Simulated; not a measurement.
# KNaCl2: single points about a listed cell

How do energy, forces, pressure and gap of KNaCl2 change under moves of single atoms, random distortions, distortions along a subgroup's directions, distortions that keep the symmetry? Each case is one self-consistent run.

Program: an electronic-structure code. Level of theory: DFT PBE, scalar-relativistic, plane waves, PAW. These are calculated values, not measurements.

## Step 1: The starting structure

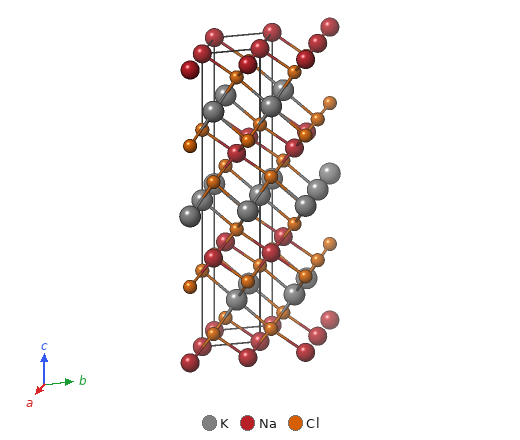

Start, viewed slightly off an axis; potassium grey, sodium red, chlorine orange. 2×2×1 cells are drawn. Atoms on the faces are drawn again on the opposite ones. The cell drawn here is the conventional one, which holds 3 of the cells typed in the input.

Coordinates:

```cif
data_structure
_symmetry_space_group_name_H-M 'R-3m:H'
_symmetry_Int_Tables_number 166
_cell_length_a 4.1726
_cell_length_b 4.1726
_cell_length_c 20.8485
_cell_angle_alpha 90.000
_cell_angle_beta 90.000
_cell_angle_gamma 120.000
_cell_volume 314.36
loop_
_atom_site_label
_atom_site_type_symbol
_atom_site_symmetry_multiplicity
_atom_site_Wyckoff_symbol
_atom_site_fract_x
_atom_site_fract_y
_atom_site_fract_z
_atom_site_occupancy
K1 K 3 b 0.66667 0.33333 0.83333 1
Na1 Na 3 a 0.00000 0.00000 0.00000 1
Cl1 Cl 6 c 0.00000 0.00000 0.74047 1
```

The structure comes from the Materials Project (structure only).

## Step 2: Strain and moves within the space group

What differs from the listed cell: strain xx, yy, zz, yz, xz, xy = -2.8, -2.8, +6.2, +0.0, +0.0, +0.0 %; atoms moved by 0.10 Å root mean square, at most 0.14 Å.

input.yaml reads:

```yaml
crystal:
  lattice:
    - [2.0283207404, 1.1710515255, 7.3817471212]
    - [-2.0283207404, 1.1710515255, 7.3817471212]
    - [0.0, -2.342103051, 7.3817471212]
  atoms:
    - { symbol: K, position: [0.5, 0.5, 0.5] }
    - { symbol: Na, position: [0.0, 0.0, 0.0] }
    - { symbol: Cl, position: [0.7336825023, 0.7336825023, 0.7336825023] }
    - { symbol: Cl, position: [0.2663174977, 0.2663174977, 0.2663174977] }
basis:
  ecutwfc: 420
kpoints:
  mp_grid: { grid: [6, 6, 6] }
hamiltonian:
  xc: pbe
scf:
  occupations: { method: gaussian, width: 0.02 }
output:
  forces: true
  stress: true
  eigenvalues: true
```

Launch:

```bash
$ dft run input.yaml --threads 1 --pin off --max-ram 1331MiB --backend cpu --events-out ev --progress --plain --runs-dir out
```

Log, shortened:

```text
Warning: RAYON_NUM_THREADS=1 ignored (pool sized by the plan → 1); use --threads N
[...]
Pseudopotentials: kind: paw
Pseudopotential: K, paw, valence charge 9, recommended cutoff 420 eV (normal), K.paw
Pseudopotential: Na, paw, valence charge 9, recommended cutoff 420 eV (normal), Na.paw
Pseudopotential: Cl, paw, valence charge 7, recommended cutoff 420 eV (normal), Cl.paw
Functional definition: PBE
[...]
Crystal: 4 atoms, lattice volume = 105.202 Å³
Basis set: ecut = 420 eV, 2041 PW (Γ), FFT grids on a1−a3, a2−a3, a3, exchange–correlation on 60×60×108 points (8 copies of the dense FFT grid, shifted against one another)
Bands: 20, of which v1, the nominal top of the filled ones, is band 16 counted from 1 (15 counted from 0)
Symmetry: 12 space group operations
Space group: R-3m (ITA 166), of the structure as read, at distance tolerance 4.7e-5 Å
k-points: 32 of 216
[...]
SCF iter   1: F=—  HF=-5190.547410 eV  |F-HF|=—  |Δ(HF+E_count)|=         —  Δρ=4.36e-4  dr2=9.95e-4  ethr=1.77e-3  ⟨swp⟩=8.0  Hψ=3373  notcnv=0
[...]
SCF iter   6: F=-5190.547157 eV  HF=-5190.547157 eV  |F-HF|=4.17e-10  |Δ(HF+E_count)|=   5.53e-8  Δρ=2.16e-6  dr2=3.32e-9  ethr=1.13e-10  ⟨swp⟩=2.3  Hψ=2207  notcnv=0
[...]
SCF converged after 6 iterations
Free energy (F): -5190.547157 eV
[...]
E sigma→0 (E₀):  -5190.547157 eV
Fermi energy:    3.701020 eV
[...]
--- Forces (eV/Å), atoms counted from 1 ---
  atom   1  K     -0.00000000     0.00000000     0.00000000
  atom   2  Na     0.00000000     0.00000000    -0.00000000
  atom   3  Cl     0.00000000    -0.00000000     0.63134500
  atom   4  Cl     0.00000000     0.00000000    -0.63134500
[...]
--- Stress (GPa, compression-positive) ---
        1.809252       0.000000      -0.000000
        0.000000       1.809252      -0.000000
       -0.000000      -0.000000      -0.927423
  P = ⅓ Tr σ = 0.8970 GPa (8.970 kbar)
--- Band table (eV; the first three rows and the last of 32) ---
  k-point 0: bands = ["-47.3127", "-26.6472", "-19.2503", "-19.2245", "-19.2245", "-11.1807", "-11.1341", "-10.0857", "-10.0857", "-9.8257", "-0.3073", "1.1052", "1.1052", "1.1681", "1.3760", "1.3760", "6.0260", "8.6133", "8.7374", "10.0384"]
[...]
```

Run time: 5.6 s. Hardware: 1 thread of an x86-64 CPU, shared host; peak memory 0.39 GiB.

## Step 3: All atoms moved at random

Against the listed cell: strain xx, yy, zz, yz, xz, xy = +4.4, +1.7, +1.0, -2.0, -0.7, -0.9 %; atoms moved by 0.25 Å root mean square, at most 0.33 Å.

input.yaml reads:

```yaml
crystal:
  lattice:
    - [2.118038946, 1.0704667832, 6.9803874581]
    - [-2.23623701, 1.1064349478, 7.0096376708]
    - [-0.0279496878, -2.5869910716, 7.0660923325]
  atoms:
    - { symbol: K, position: [0.4826003079, 0.4953691997, 0.4800518659] }
    - { symbol: Na, position: [0.0106884353, -0.0157264905, -0.0100364347] }
    - { symbol: Cl, position: [0.7899598283, 0.7276108253, 0.7480343139] }
    - { symbol: Cl, position: [0.2167481279, 0.2927479582, 0.2819535018] }
basis:
  ecutwfc: 420
kpoints:
  mp_grid: { grid: [6, 6, 6] }
hamiltonian:
  xc: pbe
scf:
  occupations: { method: gaussian, width: 0.02 }
output:
  forces: true
  stress: true
  eigenvalues: true
```

Launch:

```bash
$ dft run input.yaml --threads 1 --pin off --max-ram 1331MiB --backend cpu --events-out ev --progress --plain --runs-dir out
```

Log, shortened:

```text
Warning: RAYON_NUM_THREADS=1 ignored (pool sized by the plan → 1); use --threads N
[...]
Pseudopotentials: kind: paw
Pseudopotential: K, paw, valence charge 9, recommended cutoff 420 eV (normal), K.paw
Pseudopotential: Na, paw, valence charge 9, recommended cutoff 420 eV (normal), Na.paw
Pseudopotential: Cl, paw, valence charge 7, recommended cutoff 420 eV (normal), Cl.paw
Functional definition: PBE
[...]
Crystal: 4 atoms, lattice volume = 112.271 Å³
Basis set: ecut = 420 eV, 2193 PW (Γ), FFT grids on a1−a3, a2−a3, a1, exchange–correlation on 60×60×100 points (8 copies of the dense FFT grid, shifted against one another)
Bands: 20, of which v1, the nominal top of the filled ones, is band 16 counted from 1 (15 counted from 0)
Symmetry: 1 space group operations
Space group: P1 (ITA 1), of the structure as read, at distance tolerance 4.8e-5 Å
k-points: 112 of 216 (time reversal used)
[...]
SCF iter   6: F=-5190.333706 eV  HF=-5190.333706 eV  |F-HF|=1.05e-9  |Δ(HF+E_count)|=   3.15e-8  Δρ=1.78e-6  dr2=4.13e-9  ethr=3.13e-10  ⟨swp⟩=5.5  Hψ=9971  notcnv=0
[...]
SCF converged after 6 iterations
Free energy (F): -5190.333706 eV
[...]
E sigma→0 (E₀):  -5190.333706 eV
Fermi energy:    3.138527 eV
[...]
--- Forces (eV/Å), atoms counted from 1 ---
  atom   1  K      0.63414238     0.18368210     1.12995342
  atom   2  Na    -0.12497841    -0.01355130     0.00727354
  atom   3  Cl    -0.70783911    -0.20520892    -1.07762869
  atom   4  Cl     0.19869319     0.03508593    -0.05958153
[...]
--- Stress (GPa, compression-positive) ---
        1.968700       1.234714       1.068584
        1.234714       1.925780       0.586033
        1.068583       0.586033       0.944380
  P = ⅓ Tr σ = 1.6130 GPa (16.130 kbar)
--- Band table (eV; the first three rows and the last of 112) ---
  k-point 0: bands = ["-48.5970", "-26.4299", "-20.5256", "-20.5084", "-20.4938", "-11.9535", "-11.4374", "-9.9424", "-9.9215", "-9.6960", "-0.7079", "0.1233", "0.1766", "0.6201", "0.6354", "0.7588", "5.5183", "7.9552", "9.3378", "9.5419"]
[...]
```

Wall time 30 s (1 thread of an x86-64 CPU, shared host); peak memory 0.49 GiB.

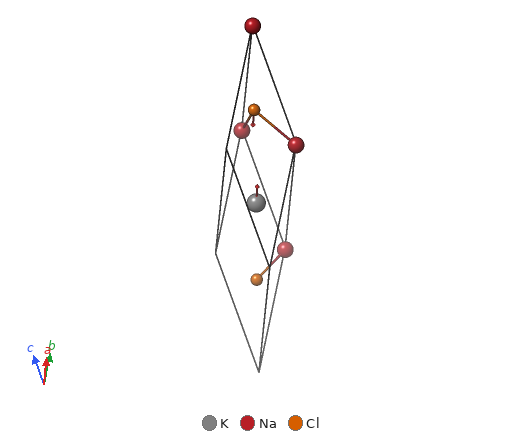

The distorted cell with the forces as red arrows; the longest stands for 1.31 eV/Å.

## Step 4: A distortion of lower symmetry

What differs from the listed cell: strain xx, yy, zz, yz, xz, xy = -4.1, -4.9, -3.0, +0.0, +0.0, +0.0 %; atoms moved by 0.15 Å root mean square, at most 0.21 Å.

input.yaml reads:

```yaml
crystal:
  lattice:
    - [2.0014280698, 1.146475274, 6.7429315645]
    - [-2.0014280698, 1.146475274, 6.7429315645]
    - [0.0, -2.2908657014, 6.7425702032]
  atoms:
    - { symbol: K, position: [0.5, 0.5, 0.5] }
    - { symbol: Na, position: [0.0, 0.0, 0.0] }
    - { symbol: Cl, position: [0.768819847, 0.768819847, 0.7046669336] }
    - { symbol: Cl, position: [0.231180153, 0.231180153, 0.2953330664] }
basis:
  ecutwfc: 420
kpoints:
  mp_grid: { grid: [6, 6, 6] }
hamiltonian:
  xc: pbe
scf:
  occupations: { method: gaussian, width: 0.02 }
output:
  forces: true
  stress: true
  eigenvalues: true
```

Launch:

```bash
$ dft run input.yaml --threads 1 --pin off --max-ram 1331MiB --backend cpu --events-out ev --progress --plain --runs-dir out
```

Log, shortened:

```text
Warning: RAYON_NUM_THREADS=1 ignored (pool sized by the plan → 1); use --threads N
[...]
Pseudopotentials: kind: paw
Pseudopotential: K, paw, valence charge 9, recommended cutoff 420 eV (normal), K.paw
Pseudopotential: Na, paw, valence charge 9, recommended cutoff 420 eV (normal), Na.paw
Pseudopotential: Cl, paw, valence charge 7, recommended cutoff 420 eV (normal), Cl.paw
Functional definition: PBE
[...]
Crystal: 4 atoms, lattice volume = 92.776 Å³
Basis set: ecut = 420 eV, 1815 PW (Γ), FFT grids on a1−a3, a2−a3, a3, exchange–correlation on 54×54×96 points (8 copies of the dense FFT grid, shifted against one another)
Bands: 20, of which v1, the nominal top of the filled ones, is band 16 counted from 1 (15 counted from 0)
Symmetry: 4 space group operations
Space group: C2/m (ITA 12), of the structure as read, at distance tolerance 4.5e-5 Å
k-points: 68 of 216
[...]
SCF iter   6: F=-5190.316353 eV  HF=-5190.316353 eV  |F-HF|=3.23e-9  |Δ(HF+E_count)|=   2.24e-8  Δρ=2.43e-6  dr2=6.77e-9  ethr=1.24e-10  ⟨swp⟩=2.3  Hψ=4466  notcnv=0
[...]
SCF converged after 6 iterations
Free energy (F): -5190.316353 eV
[...]
E sigma→0 (E₀):  -5190.316353 eV
Fermi energy:    4.905118 eV
[...]
--- Forces (eV/Å), atoms counted from 1 ---
  atom   1  K      0.00000000     0.00000000     0.00000000
  atom   2  Na     0.00000000     0.00000000     0.00000000
  atom   3  Cl     0.00000000    -0.37920889    -0.74275290
  atom   4  Cl     0.00000000     0.37920889     0.74275290
[...]
--- Stress (GPa, compression-positive) ---
        6.747739       0.000000       0.000000
        0.000000       5.048868       0.513095
        0.000000       0.513095       5.871922
  P = ⅓ Tr σ = 5.8895 GPa (58.895 kbar)
--- Band table (eV; the first three rows and the last of 68) ---
  k-point 0: bands = ["-46.8212", "-24.6325", "-18.7500", "-18.7388", "-18.7292", "-10.6073", "-10.5164", "-8.1066", "-8.0862", "-7.7827", "0.2849", "1.6679", "1.7350", "1.9901", "2.0786", "2.1347", "7.6755", "9.8324", "10.6251", "11.1833"]
[...]
```

It took 11 s on 1 thread of an x86-64 CPU, shared host; peak memory 0.42 GiB.

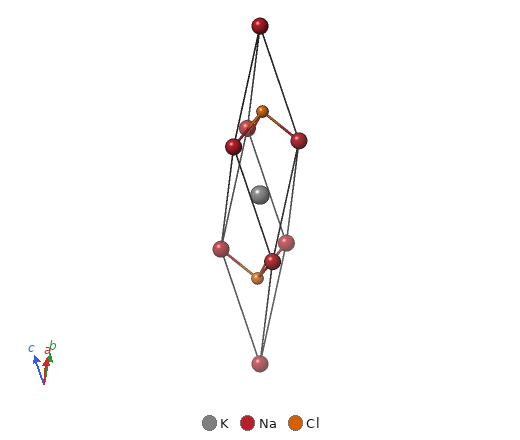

The distorted cell with the forces as red arrows; the longest stands for 0.83 eV/Å.

## Step 5: A single atom displaced

Against the listed cell: atom 1 (K) moved by 0.04 Å.

input.yaml reads:

```yaml
crystal:
  lattice:
    - [2.0863204489, 1.2045376728, 6.9494889109]
    - [-2.0863204489, 1.2045376728, 6.9494889109]
    - [0.0, -2.4090753456, 6.9494889109]
  atoms:
    - { symbol: K, position: [0.4932866143, 0.4937084095, 0.509927052] }
    - { symbol: Na, position: [0.0, 0.0, 0.0] }
    - { symbol: Cl, position: [0.7404658, 0.7404658, 0.7404658] }
    - { symbol: Cl, position: [0.2595342, 0.2595342, 0.2595342] }
basis:
  ecutwfc: 420
kpoints:
  mp_grid: { grid: [6, 6, 6] }
hamiltonian:
  xc: pbe
scf:
  occupations: { method: gaussian, width: 0.02 }
output:
  forces: true
  stress: true
  eigenvalues: true
  populations: true
```

Launch:

```bash
$ dft run input.yaml --threads 1 --pin off --max-ram 1331MiB --backend cpu --events-out ev --progress --plain --runs-dir out
```

Log, shortened:

```text
Warning: RAYON_NUM_THREADS=1 ignored (pool sized by the plan → 1); use --threads N
[...]
Pseudopotentials: kind: paw
Pseudopotential: K, paw, valence charge 9, recommended cutoff 420 eV (normal), K.paw
Pseudopotential: Na, paw, valence charge 9, recommended cutoff 420 eV (normal), Na.paw
Pseudopotential: Cl, paw, valence charge 7, recommended cutoff 420 eV (normal), Cl.paw
Functional definition: PBE
[...]
Crystal: 4 atoms, lattice volume = 104.787 Å³
Basis set: ecut = 420 eV, 2021 PW (Γ), FFT grids on a1−a3, a2−a3, a3, exchange–correlation on 60×60×100 points (8 copies of the dense FFT grid, shifted against one another)
Bands: 20, of which v1, the nominal top of the filled ones, is band 16 counted from 1 (15 counted from 0)
Symmetry: 1 space group operations
Space group: P1 (ITA 1), of the structure as read, at distance tolerance 4.7e-5 Å
k-points: 112 of 216 (time reversal used)
[...]
E sigma→0 (E₀):  -5190.688503 eV
Fermi energy:    3.721774 eV
[...]
--- Forces (eV/Å), atoms counted from 1 ---
  atom   1  K      0.00143279     0.06387522     0.06366229
  atom   2  Na    -0.00005015    -0.00226420    -0.02519161
  atom   3  Cl    -0.00079999    -0.03141599     0.01003954
  atom   4  Cl    -0.00058230    -0.03019383    -0.04850949
[...]
--- Stress (GPa, compression-positive) ---
        1.114976       0.000257       0.000593
        0.000257       1.100721       0.002370
        0.000593       0.002370       1.008490
  P = ⅓ Tr σ = 1.0747 GPa (10.747 kbar)
--- Band table (eV; the first three rows and the last of 112) ---
  k-point 0: bands = ["-47.7394", "-26.1034", "-19.6726", "-19.6465", "-19.6465", "-11.2660", "-11.2029", "-9.5630", "-9.5628", "-9.3508", "-0.3237", "0.8484", "0.8503", "1.1569", "1.1584", "1.1608", "6.2827", "8.5615", "9.2220", "10.1533"]
[...]
--- Löwdin populations: 4 sites ---
  site symbol       q [e]
     0      K      8.2365
     1     Na      8.2970
     2     Cl      7.6858
     3     Cl      7.6858
  spilling = 0.002965 (of n_electrons = 32.000000)
```

It took 36 s on 1 thread of an x86-64 CPU, shared host; peak memory 0.47 GiB.

Site by site:

```tsv
atom	Löwdin electrons
K1	8.24
Na2	8.30
Cl3	7.69
Cl4	7.69
```

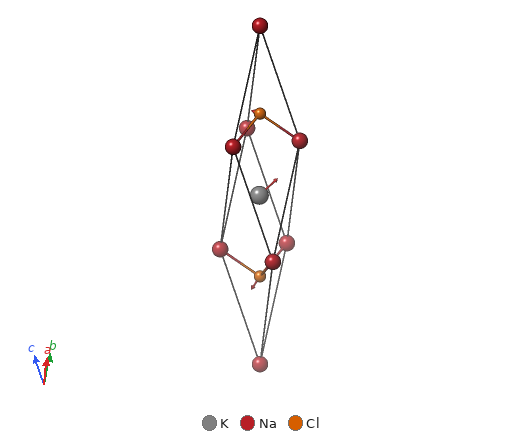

The distorted cell with the forces as red arrows; the longest stands for 0.09 eV/Å.

## Step 6: Results

| step | case | energy (meV/atom) | pressure (GPa) | largest force (eV/Å) | gap on the mesh (eV) |
| --- | --- | --- | --- | --- | --- |
| 2 | strain and moves within the space group | +0.0 | 0.9 | 0.63 | 4.65 |
| 3 | all atoms moved at random | +53.4 | 1.6 | 1.31 | 4.76 |
| 4 | a distortion of lower symmetry | +57.7 | 5.9 | 0.83 | 5.54 |
| 5 | a single atom displaced | -35.3 | 1.1 | 0.09 | 5.12 |

Energies are counted from step 2, with the smearing taken to zero. 

In words: Among the distorted cells of the listed formula and level the largest force, 1.31 eV/Å, acts on K1 in step 3. Among the distorted cells the gap runs from 4.65 eV to 5.54 eV.
